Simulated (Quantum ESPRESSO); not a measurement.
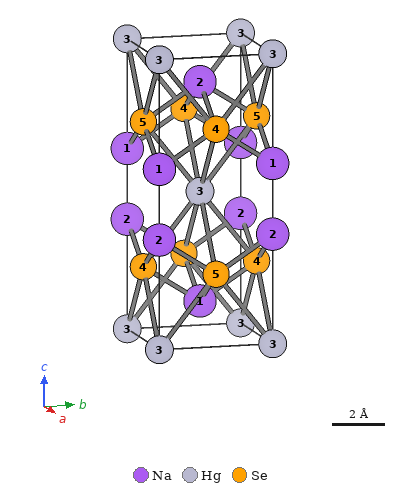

*The input geometry (ball-and-stick view of the cell 2 times as large as that of the calculation, set on its symmetry axes, seen slightly off an axis; atoms are numbered from 1 in the order of the input). An atom can appear more than once, as a periodic image.*

# Na2HgSe2: band-structure run (part 1 of 2)

Na2HgSe2 (I4/mmm, 5 atoms in the cell), computed with Kohn-Sham DFT of a periodic cell, optB86b-vdW, PseudoDojo 0.4.1 SR PBE standard, no spin polarisation (Quantum ESPRESSO 7.5).

The structure was made by swapping elements on the sites of another compound; it need not be a known phase.

Input:
```
&CONTROL
  calculation = 'scf'
  prefix = 'pwscf'
  outdir = './tmp'
  pseudo_dir = './pseudo'
  tprnfor = .true.
  tstress = .true.
  disk_io = 'low'
/
&SYSTEM
  ibrav = 0
  nat = 5
  ntyp = 3
  ecutwfc = 88
  nbnd = 46
  input_dft = 'vdw-df-ob86'
  occupations = 'smearing'
  smearing = 'fd'
  degauss = 0.00367493
/
&ELECTRONS
  conv_thr = 1d-09
  electron_maxstep = 120
  mixing_beta = 0.7
  diago_david_ndim = 3
  mixing_ndim = 16
/
ATOMIC_SPECIES
Na    22.9898 Na.upf
Hg   200.5920 Hg.upf
Se    78.9710 Se.upf
CELL_PARAMETERS bohr
  -4.3369013493    4.3369013493   10.8691982033
   4.3369013493   -4.3369013493   10.8691982033
   4.3369013493    4.3369013493  -10.8691982033
ATOMIC_POSITIONS bohr
Na     0.0000000000    0.0000000000   13.5209556195
Na     0.0000000000    0.0000000000    8.2174407872
Hg     0.0000000000    0.0000000000    0.0000000000
Se     4.3369013493    0.0000000000    5.4345991017
Se     0.0000000000    4.3369013493    5.4345991017
K_POINTS automatic
4 4 4 0 0 0
```

File pp_density.in:
```
&INPUTPP
  prefix = 'pwscf'
  outdir = './tmp'
  filplot = 'density.dat'
  plot_num = 0
/
&PLOT
  nfile = 1
  filepp(1) = 'density.dat'
  iflag = 3
  output_format = 6
  fileout = 'density.cube'
/
```

File pp_potential.in:
```
&INPUTPP
  prefix = 'pwscf'
  outdir = './tmp'
  filplot = 'potential.dat'
  plot_num = 11
/
&PLOT
  nfile = 1
  filepp(1) = 'potential.dat'
  iflag = 3
  output_format = 6
  fileout = 'potential.cube'
/
```

File pp_elf.in:
```
&INPUTPP
  prefix = 'pwscf'
  outdir = './tmp'
  filplot = 'elf.dat'
  plot_num = 8
/
&PLOT
  nfile = 1
  filepp(1) = 'elf.dat'
  iflag = 3
  output_format = 6
  fileout = 'elf.cube'
/
```

File bands.in:
```
&CONTROL
  calculation = 'bands'
  prefix = 'pwscf'
  outdir = './tmp'
  pseudo_dir = './pseudo'
  disk_io = 'low'
  verbosity = 'high'
/
&SYSTEM
  ibrav = 0
  nat = 5
  ntyp = 3
  ecutwfc = 88
  nbnd = 46
  input_dft = 'vdw-df-ob86'
  occupations = 'smearing'
  smearing = 'fd'
  degauss = 0.00367493
/
&ELECTRONS
  conv_thr = 1d-08
  electron_maxstep = 120
  mixing_beta = 0.7
  diago_david_ndim = 3
  mixing_ndim = 16
  diago_full_acc = .true.
/
ATOMIC_SPECIES
Na    22.9898 Na.upf
Hg   200.5920 Hg.upf
Se    78.9710 Se.upf
CELL_PARAMETERS bohr
  -4.3369013493    4.3369013493   10.8691982033
   4.3369013493   -4.3369013493   10.8691982033
   4.3369013493    4.3369013493  -10.8691982033
ATOMIC_POSITIONS bohr
Na     0.0000000000    0.0000000000   13.5209556195
Na     0.0000000000    0.0000000000    8.2174407872
Hg     0.0000000000    0.0000000000    0.0000000000
Se     4.3369013493    0.0000000000    5.4345991017
Se     0.0000000000    4.3369013493    5.4345991017
K_POINTS crystal
60
 0.0000000000  0.0000000000  0.0000000000 1
-0.0555555556  0.0555555556  0.0000000000 1
-0.1111111111  0.1111111111  0.0000000000 1
-0.1666666667  0.1666666667  0.0000000000 1
-0.2222222222  0.2222222222  0.0000000000 1
-0.2777777778  0.2777777778  0.0000000000 1
-0.3333333333  0.3333333333  0.0000000000 1
-0.3888888889  0.3888888889  0.0000000000 1
-0.4444444444  0.4444444444  0.0000000000 1
-0.5000000000  0.5000000000  0.0000000000 1
-0.5000000000  0.5000000000 -0.0796038503 1
-0.4579603850  0.4579603850 -0.1216434653 1
-0.4159207701  0.4159207701 -0.1636830803 1
-0.3738811551  0.3738811551 -0.2057226952 1
-0.3318415401  0.3318415401 -0.2477623102 1
-0.2898019252  0.2898019252 -0.2898019252 1
-0.2484016501  0.2484016501 -0.2484016501 1
-0.2070013751  0.2070013751 -0.2070013751 1
-0.1656011001  0.1656011001 -0.1656011001 1
-0.1242008251  0.1242008251 -0.1242008251 1
-0.0828005500  0.0828005500 -0.0828005500 1
-0.0414002750  0.0414002750 -0.0414002750 1
 0.0000000000  0.0000000000  0.0000000000 1
 0.1000000000  0.1000000000 -0.1000000000 1
 0.2000000000  0.2000000000 -0.2000000000 1
 0.3000000000  0.3000000000 -0.3000000000 1
 0.4000000000  0.4000000000 -0.4000000000 1
 0.5000000000  0.5000000000 -0.5000000000 1
 0.4579603850  0.5420396150 -0.5420396150 1
 0.4159207701  0.5840792299 -0.5840792299 1
 0.3738811551  0.6261188449 -0.6261188449 1
 0.3318415401  0.6681584599 -0.6681584599 1
 0.2898019252  0.7101980748 -0.7101980748 1
 0.1449009626  0.6050990374 -0.6050990374 1
 0.0000000000  0.5000000000 -0.5000000000 1
-0.0312500000  0.5312500000 -0.4687500000 1
-0.0625000000  0.5625000000 -0.4375000000 1
-0.0937500000  0.5937500000 -0.4062500000 1
-0.1250000000  0.6250000000 -0.3750000000 1
-0.1562500000  0.6562500000 -0.3437500000 1
-0.1875000000  0.6875000000 -0.3125000000 1
-0.2187500000  0.7187500000 -0.2812500000 1
-0.2500000000  0.7500000000 -0.2500000000 1
-0.1401320499  0.8067987166 -0.3333333333 1
-0.0302640998  0.8635974331 -0.4166666667 1
 0.0796038503  0.9203961497 -0.5000000000 1
 0.1216434653  0.8783565347 -0.5000000000 1
 0.1636830803  0.8363169197 -0.5000000000 1
 0.2057226952  0.7942773048 -0.5000000000 1
 0.2477623102  0.7522376898 -0.5000000000 1
 0.2898019252  0.7101980748 -0.5000000000 1
 0.3318415401  0.6681584599 -0.5000000000 1
 0.3738811551  0.6261188449 -0.5000000000 1
 0.4159207701  0.5840792299 -0.5000000000 1
 0.4579603850  0.5420396150 -0.5000000000 1
 0.5000000000  0.5000000000 -0.5000000000 1
-0.5000000000  0.5000000000  0.0000000000 1
-0.4166666667  0.5833333333 -0.0833333333 1
-0.3333333333  0.6666666667 -0.1666666667 1
-0.2500000000  0.7500000000 -0.2500000000 1
```

Run on 1 thread of Intel Xeon (Sapphire Rapids), 16 GiB of memory available, shared host.

Launched with:
```bash
OMP_NUM_THREADS=1 pw.x -in pw.in > pw.out
OMP_NUM_THREADS=1 pp.x -in pp_density.in > pp_density.out
OMP_NUM_THREADS=1 pp.x -in pp_potential.in > pp_potential.out
OMP_NUM_THREADS=1 pp.x -in pp_elf.in > pp_elf.out
OMP_NUM_THREADS=1 pw.x -in bands.in > bands.out
```

Log:
```
This program is part of the open-source Quantum ESPRESSO suite
     for quantum simulation of materials; please cite
         "P. Giannozzi et al., J. Phys.:Condens. Matter 21 395502 (2009);
         "P. Giannozzi et al., J. Phys.:Condens. Matter 29 465901 (2017);
         "P. Giannozzi et al., J. Chem. Phys. 152 154105 (2020);
          URL
     in publications or presentations arising from this work. More details at

     IMPORTANT: XC functional enforced from input :
     Exchange-correlation= VDW-DF-OB86
                           (   1   4  24   0   1   0   0)
     Any further DFT definition will be discarded
     Please, verify this is what you really want

     Message from routine setup:
     using ibrav=0 with symmetry is DISCOURAGED, use correct ibrav instead

     G-vector sticks info
     --------------------
     sticks:   dense  smooth     PW     G-vecs:    dense   smooth      PW
     Sum        3733    3733   1157                91049    91049   15769

     Using Slab Decomposition

     bravais-lattice index     =            0
     lattice parameter (alat)  =      12.4803  a.u.
     unit-cell volume          =     817.7425 (a.u.)^3
     number of atoms/cell      =            5
     number of atomic types    =            3
     number of electrons       =        70.00
     number of Kohn-Sham states=           46
     kinetic-energy cutoff     =      88.0000  Ry
     charge density cutoff     =     352.0000  Ry
     scf convergence threshold =      1.0E-09
     mixing beta               =       0.7000
     number of iterations used =           16  plain     mixing
     Exchange-correlation= VDW-DF-OB86
                           (   1   4  24   0   1   0   0)

     celldm(1)=  12.480260  celldm(2)=   0.000000  celldm(3)=   0.000000
     celldm(4)=   0.000000  celldm(5)=   0.000000  celldm(6)=   0.000000

     crystal axes: (cart. coord. in units of alat)
               a(1) = (  -0.347501   0.347501   0.870911 )
               a(2) = (   0.347501  -0.347501   0.870911 )
               a(3) = (   0.347501   0.347501  -0.870911 )

     reciprocal axes: (cart. coord. in units 2 pi/alat)
               b(1) = ( -0.000000  1.438845  0.574111 )
               b(2) = (  1.438845 -0.000000  0.574111 )
               b(3) = (  1.438845  1.438845  0.000000 )

     PseudoPot. # 1 for Na read from file:
     Na.upf
     Pseudo is Norm-conserving, Zval =  9.0
     Generated using ONCVPSP code by D. R. Hamann
     Using radial grid of 1992 points,  4 beta functions with:
                l(1) =   0
                l(2) =   0
                l(3) =   1
                l(4) =   1

     PseudoPot. # 2 for Hg read from file:
     Hg.upf
     Pseudo is Norm-conserving + core correction, Zval = 20.0
     Generated using ONCVPSP code by D. R. Hamann
     Using radial grid of 1262 points,  7 beta functions with:
                l(1) =   0
                l(2) =   0
                l(3) =   1
                l(4) =   1
                l(5) =   2
                l(6) =   2
                l(7) =   3

     PseudoPot. # 3 for Se read from file:
     Se.upf
     Pseudo is Norm-conserving + core correction, Zval = 16.0
     Generated using ONCVPSP code by D. R. Hamann
     Using radial grid of 1214 points,  6 beta functions with:
                l(1) =   0
                l(2) =   0
                l(3) =   1
                l(4) =   1
                l(5) =   2
                l(6) =   2

     atomic species   valence    mass     pseudopotential
     Na                9.00    22.98980     Na( 1.00)
     Hg               20.00   200.59200     Hg( 1.00)
     Se               16.00    78.97100     Se( 1.00)

     16 Sym. Ops., with inversion, found

   Cartesian axes

     site n.     atom                  positions (alat units)
         1        Na     tau(   1) = (   0.0000000   0.0000000   1.0833873  )
         2        Na     tau(   2) = (   0.0000000   0.0000000   0.6584350  )
         3        Hg     tau(   3) = (   0.0000000   0.0000000   0.0000000  )
         4        Se     tau(   4) = (   0.3475009   0.0000000   0.4354556  )
         5        Se     tau(   5) = (   0.0000000   0.3475009   0.4354556  )

     number of k points=    13  Fermi-Dirac smearing, width (Ry)=  0.0037
                       cart. coord. in units 2pi/alat
        k(    1) = (   0.0000000   0.0000000   0.0000000), wk =   0.0312500
        k(    2) = (   0.3597113   0.3597113   0.0000000), wk =   0.1250000
        k(    3) = (  -0.7194227  -0.7194227   0.0000000), wk =   0.0625000
        k(    4) = (   0.3597113  -0.0000000   0.1435278), wk =   0.2500000
        k(    5) = (   0.7194227   0.3597113   0.1435278), wk =   0.5000000
        k(    6) = (  -0.7194227   0.0000000  -0.2870557), wk =   0.1250000
        k(    7) = (  -0.3597113   0.3597113  -0.2870557), wk =   0.2500000
        k(    8) = (   0.7194227   0.7194227   0.2870557), wk =   0.0625000
        k(    9) = (   0.0000000   0.0000000   0.2870557), wk =   0.0625000
        k(   10) = (  -1.4388453  -0.3597113  -0.1435278), wk =   0.2500000
        k(   11) = (   0.0000000   0.7194227   0.0000000), wk =   0.1250000
        k(   12) = (  -1.0791340  -0.3597113   0.0000000), wk =   0.1250000
        k(   13) = (  -1.4388453  -1.4388453  -0.5741114), wk =   0.0312500

     Dense  grid:    91049 G-vectors     FFT dimensions: (  75,  75,  75)

     Initial potential from superposition of free atoms

     starting charge      69.9873, renormalised to      70.0000

     %%%%%%%%%%%%%%%%%%%%%%%%%%%%%%%%%%%%%%%%%%%%%%%%%%%%%%%%%%%%%%%%%%%%%%%%
     %                                                                      %
     % You are using vdW-DF, which was implemented by the Thonhauser group. %
     % Please cite the following two papers that made this development      %
     % possible and the two reviews that describe the various versions:     %
     %                                                                      %
     %   T. Thonhauser et al., PRL 115, 136402 (2015).                      %
     %   T. Thonhauser et al., PRB 76, 125112 (2007).                       %
     %   K. Berland et al., Rep. Prog. Phys. 78, 066501 (2015).             %
     %   D.C. Langreth et al., J. Phys.: Condens. Matter 21, 084203 (2009). %
     %                                                                      %
     % If you are calculating stress with vdW-DF, please also cite:         %
     %                                                                      %
     %   R. Sabatini et al., J. Phys.: Condens. Matter 24, 424209 (2012).   %
     %                                                                      %
     %%%%%%%%%%%%%%%%%%%%%%%%%%%%%%%%%%%%%%%%%%%%%%%%%%%%%%%%%%%%%%%%%%%%%%%%

     %%%%%%%%%%%%%%%%%%%%%%%%%%%%%%%%%%%%%%%%%%%%%%%%%%%%%%%%%%%%%%%%%%%%%%%%
     %                                                                      %
     %  vdW-DF NEWS:                                                        %
     %                                                                      %
     %  * vdW-DF3 is now available. DOI: 10.1021/acs.jctc.0c00471           %
     %    use with input_dft = 'vdW-DF3-opt1' or 'vdW-DF3-opt2'             %
     %                                                                      %
     %  * Unscreened and range-separated hybrid vdW-DF-cx functionals       %
     %    DOI: 10.1063/1.4986522 and 10.1088/1361-648X/ac2ad2               %
     %    use with input_dft = 'vdW-DF-cx0'    and 'vdW-DF-ahcx'            %
     %  * Unscreened and range-separated hybrid vdW-DF2-b86r functionals    %
     %    DOI: 10.1063/1.4986522 and DOI: 10.1103/PhysRevX.12.041003        %
     %    use with input_dft = 'vdW-DF2-br0' and 'vdW-DF2-ahbr'             %
     %                                                                      %
     %%%%%%%%%%%%%%%%%%%%%%%%%%%%%%%%%%%%%%%%%%%%%%%%%%%%%%%%%%%%%%%%%%%%%%%%

     Starting wfcs are   38 randomized atomic wfcs +    8 random wfcs

     Self-consistent Calculation

     iteration #  1     ecut=    88.00 Ry     beta= 0.70
     Davidson diagonalization with overlap
     ethr =  1.00E-02,  avg # of iterations =  4.9

     Threshold (ethr) on eigenvalues was too large:
     Diagonalizing with lowered threshold

     Davidson diagonalization with overlap
     ethr =  3.18E-04,  avg # of iterations =  1.8

     total energy              =   -1000.50028486 Ry
     estimated scf accuracy    <       0.22175376 Ry

     iteration #  2     ecut=    88.00 Ry     beta= 0.70
     Davidson diagonalization with overlap
     ethr =  3.17E-04,  avg # of iterations =  3.6

     total energy              =   -1000.53561157 Ry
     estimated scf accuracy    <       0.28245220 Ry

     iteration #  3     ecut=    88.00 Ry     beta= 0.70
     Davidson diagonalization with overlap
     ethr =  3.17E-04,  avg # of iterations =  2.7

     total energy              =   -1000.61115661 Ry
     estimated scf accuracy    <       0.00303687 Ry

     iteration #  4     ecut=    88.00 Ry     beta= 0.70
     Davidson diagonalization with overlap
     ethr =  4.34E-06,  avg # of iterations =  3.7

     total energy              =   -1000.61153660 Ry
     estimated scf accuracy    <       0.00020445 Ry

     iteration #  5     ecut=    88.00 Ry     beta= 0.70
     Davidson diagonalization with overlap
     ethr =  2.92E-07,  avg # of iterations =  2.0

     total energy              =   -1000.61158580 Ry
     estimated scf accuracy    <       0.00002937 Ry

     iteration #  6     ecut=    88.00 Ry     beta= 0.70
     Davidson diagonalization with overlap
     ethr =  4.20E-08,  avg # of iterations =  2.0

     total energy              =   -1000.61159152 Ry
     estimated scf accuracy    <       0.00000174 Ry

     iteration #  7     ecut=    88.00 Ry     beta= 0.70
     Davidson diagonalization with overlap
     ethr =  2.48E-09,  avg # of iterations =  2.2

     total energy              =   -1000.61159193 Ry
     estimated scf accuracy    <       0.00000008 Ry

     iteration #  8     ecut=    88.00 Ry     beta= 0.70
     Davidson diagonalization with overlap
     ethr =  1.20E-10,  avg # of iterations =  2.0

     total energy              =   -1000.61159194 Ry
     estimated scf accuracy    <          4.2E-09 Ry

     iteration #  9     ecut=    88.00 Ry     beta= 0.70
     Davidson diagonalization with overlap
     ethr =  5.99E-12,  avg # of iterations =  2.0

     End of self-consistent calculation

          k = 0.0000 0.0000 0.0000 ( 11389 PWs)   bands (ev):

  -106.8270 -55.2947 -55.2947 -55.1972 -44.7663 -44.7531 -39.7503 -39.7480
   -39.7447 -39.7372 -39.6164 -39.6164 -39.6153 -39.6153 -39.5678 -39.5651
   -16.8883 -16.7447 -16.7206 -16.7206 -16.7070 -16.7070  -5.8881  -3.9564
     1.0895   1.1769   1.2623   1.2816   1.2816   3.4774   4.0580   4.2162
     4.2162   6.4241   7.8867   7.8867  10.5744  10.5744  11.2227  11.6632
    14.3826  14.5387  14.8127  15.9200  17.1539  17.5664

          k = 0.3597 0.3597 0.0000 ( 11412 PWs)   bands (ev):

  -106.8270 -55.2947 -55.2947 -55.1972 -44.7662 -44.7531 -39.7497 -39.7486
   -39.7428 -39.7391 -39.6164 -39.6158 -39.6158 -39.6152 -39.5671 -39.5658
   -16.8850 -16.7463 -16.7263 -16.7220 -16.7108 -16.7065  -5.4344  -4.4587
     1.1253   1.1828   1.2354   1.3236   1.3243   3.5143   3.6633   4.7913
     5.4132   5.5728   6.0208   8.2138   8.5174  10.7302  12.1783  13.4994
    14.4992  15.0863  15.4369  15.8988  16.3927  16.8356

          k =-0.7194-0.7194 0.0000 ( 11414 PWs)   bands (ev):

  -106.8270 -55.2948 -55.2948 -55.1972 -44.7662 -44.7531 -39.7491 -39.7491
   -39.7410 -39.7410 -39.6164 -39.6164 -39.6152 -39.6152 -39.5664 -39.5664
   -16.8815 -16.7477 -16.7318 -16.7234 -16.7146 -16.7062  -4.8641  -4.8637
     1.0465   1.2245   1.2916   1.3224   1.3339   2.7355   2.9716   4.9367
     5.0756   5.7390   8.5411   8.5905   8.5919  10.2252  10.3738  10.9238
    15.1356  15.4239  15.8966  16.4044  16.6855  18.9555

          k = 0.3597-0.0000 0.1435 ( 11416 PWs)   bands (ev):

  -106.8270 -55.2947 -55.2947 -55.1972 -44.7662 -44.7531 -39.7499 -39.7483
   -39.7436 -39.7383 -39.6162 -39.6162 -39.6154 -39.6154 -39.5674 -39.5655
   -16.8855 -16.7469 -16.7242 -16.7214 -16.7087 -16.7060  -5.6373  -4.2817
     1.1297   1.1556   1.2776   1.2964   1.3055   3.2728   4.4362   4.5455
     4.8587   5.9046   6.9803   7.0306   9.1354  11.1141  11.9578  13.4865
    14.2199  15.2298  15.6334  15.8059  16.7592  16.8831

          k = 0.7194 0.3597 0.1435 ( 11412 PWs)   bands (ev):

  -106.8270 -55.2948 -55.2947 -55.1972 -44.7662 -44.7531 -39.7491 -39.7491
   -39.7410 -39.7410 -39.6162 -39.6162 -39.6154 -39.6154 -39.5664 -39.5664
   -16.8821 -16.7485 -16.7289 -16.7240 -16.7112 -16.7064  -4.9339  -4.9280
     1.0926   1.2238   1.2543   1.3106   1.3432   3.1643   3.6568   4.3068
     5.2235   6.0397   7.4978   7.5261   8.5979  10.4347  11.1521  12.3057
    14.4511  15.8622  16.3060  16.7575  17.1178  17.5677

          k =-0.7194 0.0000-0.2871 ( 11376 PWs)   bands (ev):
```

Run time: the optB86b-vdW band structure behind this (5 atoms in its input) needed 14 min of wall time on one thread of Intel Xeon Platinum 8488C (Sapphire Rapids). The machine was shared with other jobs.
